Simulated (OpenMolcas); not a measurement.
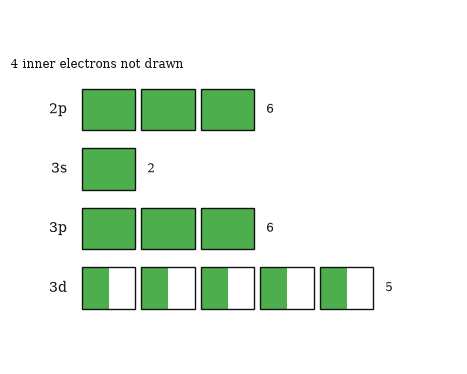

Figure 1. The outer shells of the leading configuration of the lowest level: a box for each of the 2l + 1 orbitals, shaded by the share of the shell that is filled, with the electron count at the right.

# Multiconfigurational calculation, with input and output: Co⁴⁺

- system: Co⁴⁺, among 8 point charges of −1.5 e at 1.75 Å, cube (Oh), whose field is part of the energies.
- method: state-averaged SS-CASPT2, IPEA shift 0.25, imaginary shift 0.1 hartree, closed shells 3s 3p correlated, active space 5 electrons in the shell 3d, basis ANO-RCC-VDZP, DKH2 scalar Hamiltonian, spin-orbit coupling by RASSI with atomic mean-field integrals (OpenMolcas)

**Input file**
```
&GATEWAY
Coord
1

Co 0.0 0.0 0.0
Basis=ANO-RCC-VDZP
Group=XYZ
NoMove
AngMom=0.0 0.0 0.0
AMFI
XField
4 Angstrom 0
1.010363 1.010363 1.010363 -1.500000
1.010363 1.010363 -1.010363 -1.500000
1.010363 -1.010363 1.010363 -1.500000
1.010363 -1.010363 -1.010363 -1.500000
&SEWARD
&RASSCF
FileOrb=start.orb
Symmetry=1
Spin=6
nActEl=5 0 0
Inactive=3 6
Ras2=5 0
CIRoot=1 1 1
SDav=1
CIMx=300
Iter=120 100
PrWF=0.3
OrbListing=Nothing
MaxOrb=0
>>> COPY $Project.JobIph JOB001
&RASSCF
FileOrb=start.orb
Symmetry=1
Spin=4
nActEl=5 0 0
Inactive=3 6
Ras2=5 0
CIRoot=24 24 1
SDav=24
CIMx=300
Iter=120 100
PrWF=0.3
OrbListing=Nothing
MaxOrb=0
>>> COPY $Project.JobIph JOB002
&RASSCF
FileOrb=start.orb
Symmetry=1
Spin=2
nActEl=5 0 0
Inactive=3 6
Ras2=5 0
CIRoot=75 75 1
SDav=75
CIMx=300
Iter=120 100
PrWF=0.3
OrbListing=Nothing
MaxOrb=0
>>> COPY $Project.JobIph JOB003
&RASSI
NrOfJobIphs=3 1 24 75
1
1 2 3 4 5 6 7 8 9 10 11 12 13 14 15 16 17 18 19 20 21 22 23 24
1 2 3 4 5 6 7 8 9 10 11 12 13 14 15 16 17 18 19 20 21 22 23 24 25 26 27
28 29 30 31 32 33 34 35 36 37 38 39 40 41 42 43 44 45 46 47 48 49 50 51
52 53 54 55 56 57 58 59 60 61 62 63 64 65 66 67 68 69 70 71 72 73 74 75
IphNames
JOB001
JOB002
JOB003
EJob
SpinOrbit
DIPRint=1.0
SOCoupling=1000.0
Subsets=2
Property=9
'ANGMOM' 1 'ANGMOM' 2 'ANGMOM' 3 'MLTPL  1' 1 'MLTPL  1' 2 'MLTPL  1' 3
'AMFI' 1 'AMFI' 2 'AMFI' 3
SOProperty=3
'ANGMOM' 1 'ANGMOM' 2 'ANGMOM' 3
>>> COPY JOB001 $Project.JobIph
&CASPT2
Multistate=1 1
Frozen=2 3
IPEA=0.25
Imaginary=0.1
MaxIter=60
WThr=0.0 0.3 0.05
PrWF=0.5
NoMix
>>> COPY JOB002 $Project.JobIph
&CASPT2
Multistate=24 1 2 3 4 5 6 7 8 9 10 11 12 13 14 15 16 17 18 19 20 21 22
23 24
NoMult
Frozen=2 3
IPEA=0.25
Imaginary=0.1
MaxIter=60
WThr=0.0 0.3 0.05
PrWF=0.5
NoMix
>>> COPY JOB003 $Project.JobIph
&CASPT2
Multistate=75 1 2 3 4 5 6 7 8 9 10 11 12 13 14 15 16 17 18 19 20 21 22
23 24 25 26 27 28 29 30 31 32 33 34 35 36 37 38 39 40 41 42 43 44 45 46
47 48 49 50 51 52 53 54 55 56 57 58 59 60 61 62 63 64 65 66 67 68 69 70
71 72 73 74 75
NoMult
Frozen=2 3
IPEA=0.25
Imaginary=0.1
MaxIter=60
WThr=0.0 0.3 0.05
PrWF=0.5
NoMix
```

The file start.orb holds starting orbitals from an earlier step. A driver script formed the levels outside the program, from RASSI's spin-orbit matrix and the CASPT2 energies (for multi-state variants, the effective Hamiltonian), averaged over the components of each term or state. The log and the time are those of the CASPT2 step.

Command:
```bash
OMP_NUM_THREADS=1 MOLCAS_MEM=1689 MOLCAS_PROJECT=a pymolcas a.inp > a.log  # once for each step of the input, in one work folder
```

**Output (extracts)**
```
--- CASPT2 ---
Orbital specifications:
      -----------------------

      Symmetry species                           1   2
                                                ag  au
      Frozen orbitals                            2   3
      Inactive orbitals                          1   3
      Active orbitals                            5   0
      Secondary orbitals                         7  13
      Deleted orbitals                           0   0
      Number of basis functions                 15  19
Type of calculation                        SS-CASPT2
      Fock operator                              state-specific
      IPEA shift                                 0.25
      Real shift                                 0.00
      Imaginary shift                            0.10
      The input orbitals will be transformed to quasi-canonical
Reference energy:       -1402.5529779275
      E2 (Non-variational):      -0.2496845823
      Shift correction:          -0.0000477648
      E2 (Variational):          -0.2497323471
      Total energy:           -1402.8027102746
      Residual norm:              0.0000005222
      Reference weight:           0.96843
      Contributions to the CASPT2 correlation energy
      Active & Virtual Only:         -0.0457672897
      One Inactive Excited:          -0.1317301672
      Two Inactive Excited:          -0.0721871254
::    CASPT2 Root  1     Total energy:  -1402.80271027
--- CASPT2 ---
Orbital specifications:
      -----------------------

      Symmetry species                           1   2
                                                ag  au
      Frozen orbitals                            2   3
      Inactive orbitals                          1   3
      Active orbitals                            5   0
      Secondary orbitals                         7  13
      Deleted orbitals                           0   0
      Number of basis functions                 15  19
Type of calculation                        SS-CASPT2
      Fock operator                              state-specific
      IPEA shift                                 0.25
      Real shift                                 0.00
      Imaginary shift                            0.10
      The input orbitals will be transformed to quasi-canonical
Reference energy:       -1402.3644879346
      E2 (Non-variational):      -0.2608741259
      Shift correction:          -0.0000566580
      E2 (Variational):          -0.2609307839
      Total energy:           -1402.6254187185
      Residual norm:              0.0000008850
      Reference weight:           0.96621
      Contributions to the CASPT2 correlation energy
      Active & Virtual Only:         -0.0494645376
      One Inactive Excited:          -0.1385042163
      Two Inactive Excited:          -0.0729053719
Reference energy:       -1402.3644879346
      E2 (Non-variational):      -0.2604626661
      Shift correction:          -0.0000552683
      E2 (Variational):          -0.2605179344
      Total energy:           -1402.6250058690
      Residual norm:              0.0000007652
      Reference weight:           0.96631
      Contributions to the CASPT2 correlation energy
      Active & Virtual Only:         -0.0493263321
      One Inactive Excited:          -0.1382743254
      Two Inactive Excited:          -0.0728620086
::    CASPT2 Root  1     Total energy:  -1402.62541872
::    CASPT2 Root  2     Total energy:  -1402.62500587
::    CASPT2 Root  3     Total energy:  -1402.62522059
::    CASPT2 Root  4     Total energy:  -1402.62035831
::    CASPT2 Root  5     Total energy:  -1402.62053593
::    CASPT2 Root  6     Total energy:  -1402.62054821
::    CASPT2 Root  7     Total energy:  -1402.62055510
::    CASPT2 Root  8     Total energy:  -1402.62036554
::    CASPT2 Root  9     Total energy:  -1402.62035860
::    CASPT2 Root 10     Total energy:  -1402.59582098
::    CASPT2 Root 11     Total energy:  -1402.59492957
::    CASPT2 Root 12     Total energy:  -1402.59573333
::    CASPT2 Root 13     Total energy:  -1402.58513197
::    CASPT2 Root 14     Total energy:  -1402.58527772
::    CASPT2 Root 15     Total energy:  -1402.58530398
::    CASPT2 Root 16     Total energy:  -1402.58491443
::    CASPT2 Root 17     Total energy:  -1402.58505685
::    CASPT2 Root 18     Total energy:  -1402.50879609
::    CASPT2 Root 19     Total energy:  -1402.50311494
::    CASPT2 Root 20     Total energy:  -1402.50315126
::    CASPT2 Root 21     Total energy:  -1402.50311222
::    CASPT2 Root 22     Total energy:  -1402.50355941
::    CASPT2 Root 23     Total energy:  -1402.50356658
::    CASPT2 Root 24     Total energy:  -1402.50354926
--- CASPT2 ---
Orbital specifications:
      -----------------------

      Symmetry species                           1   2
                                                ag  au
      Frozen orbitals                            2   3
      Inactive orbitals                          1   3
      Active orbitals                            5   0
      Secondary orbitals                         7  13
      Deleted orbitals                           0   0
      Number of basis functions                 15  19
Type of calculation                        SS-CASPT2
      Fock operator                              state-specific
      IPEA shift                                 0.25
      Real shift                                 0.00
      Imaginary shift                            0.10
      The input orbitals will be transformed to quasi-canonical
Reference energy:       -1402.2834277299
      E2 (Non-variational):      -0.2582758899
      Shift correction:          -0.0000541240
      E2 (Variational):          -0.2583300139
      Total energy:           -1402.5417577438
      Residual norm:              0.0000001916
      Reference weight:           0.96679
      Contributions to the CASPT2 correlation energy
      Active & Virtual Only:         -0.0466669169
      One Inactive Excited:          -0.1465606320
      Two Inactive Excited:          -0.0650483410
Reference energy:       -1402.2834277299
      E2 (Non-variational):      -0.2583317220
      Shift correction:          -0.0000541530
      E2 (Variational):          -0.2583858750
      Total energy:           -1402.5418136049
      Residual norm:              0.0000002097
      Reference weight:           0.96678
      Contributions to the CASPT2 correlation energy
      Active & Virtual Only:         -0.0466827402
      One Inactive Excited:          -0.1465893824
      Two Inactive Excited:          -0.0650595994
::    CASPT2 Root  1     Total energy:  -1402.54175774
::    CASPT2 Root  2     Total energy:  -1402.54181360
::    CASPT2 Root  3     Total energy:  -1402.54187273
::    CASPT2 Root  4     Total energy:  -1402.53949127
::    CASPT2 Root  5     Total energy:  -1402.53953311
::    CASPT2 Root  6     Total energy:  -1402.53957171
::    CASPT2 Root  7     Total energy:  -1402.53962639
::    CASPT2 Root  8     Total energy:  -1402.53801442
::    CASPT2 Root  9     Total energy:  -1402.53803665
::    CASPT2 Root 10     Total energy:  -1402.53782691
::    CASPT2 Root 11     Total energy:  -1402.53659094
::    CASPT2 Root 12     Total energy:  -1402.53642214
::    CASPT2 Root 13     Total energy:  -1402.53641932
::    CASPT2 Root 14     Total energy:  -1402.52762171
::    CASPT2 Root 15     Total energy:  -1402.52759069
::    CASPT2 Root 16     Total energy:  -1402.52757113
::    CASPT2 Root 17     Total energy:  -1402.52175737
::    CASPT2 Root 18     Total energy:  -1402.52179032
::    CASPT2 Root 19     Total energy:  -1402.51272423
::    CASPT2 Root 20     Total energy:  -1402.51282950
::    CASPT2 Root 21     Total energy:  -1402.51282864
::    CASPT2 Root 22     Total energy:  -1402.50951258
::    CASPT2 Root 23     Total energy:  -1402.50600997
::    CASPT2 Root 24     Total energy:  -1402.50566997
::    CASPT2 Root 25     Total energy:  -1402.50600766
::    CASPT2 Root 26     Total energy:  -1402.48651268
::    CASPT2 Root 27     Total energy:  -1402.48653153
::    CASPT2 Root 28     Total energy:  -1402.48651360
::    CASPT2 Root 29     Total energy:  -1402.48470759
::    CASPT2 Root 30     Total energy:  -1402.48455848
```

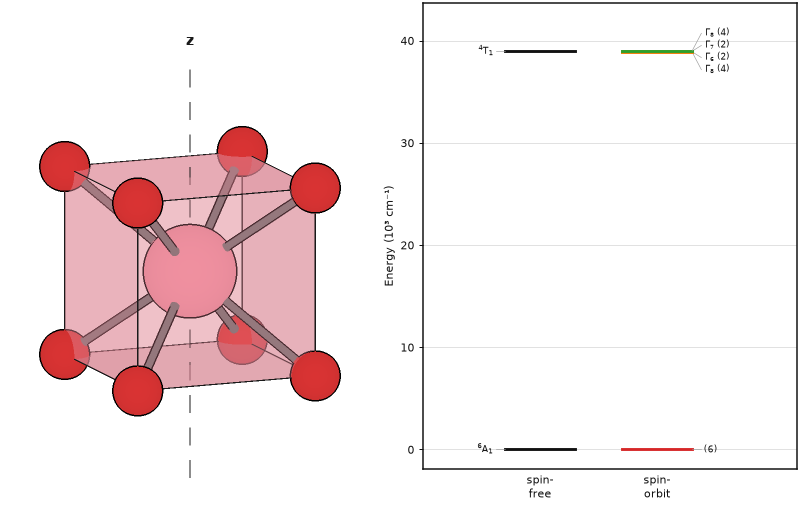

Figure 2. Co⁴⁺ (3d⁵) among 8 point charges of −1.5 e at 1.75 Å, arranged as: cube (Oh), with its levels. Labels give the representation in O, Td, D4 or D3 as the site allows (double group for half-integer spin) where it could be assigned and, in brackets, the degeneracy; spin-free states, where drawn, share the zero of the spin-orbit levels. The ground level is 6-fold degenerate, 100 % from states of spin multiplicity 6. The next level lies at 38,900 cm⁻¹ (Γ₈). The lowest spin-free state is ⁶A₁, from the free-ion S term.

**Results in brief**

| quantity | value |
| --- | --- |
| outcome | converged |
| energy of the lowest spin-free term | −1402.80271 hartree |
| energy of the lowest spin-orbit level | −1402.80296 hartree |
| CASPT2 correlation energy | −0.2497 hartree |
| largest spread among components of a term | 195.6 cm⁻¹ |
| lowest reference weight | 0.959 |
| hardware | 1 CPU thread, shared host |
| wall time | 4.8 s |

**Notes**

The components of ⁴T1, which symmetry makes degenerate, are split by 196 cm⁻¹ in CASPT2, and those of 5 more by over 50 cm⁻¹. This is an artefact; the levels of such states rest on averages and are uncertain by about as much. To bear in mind: point charges lack covalency, field too small at true ligand charges; small active space favours high spin, ground spin may be wrong.
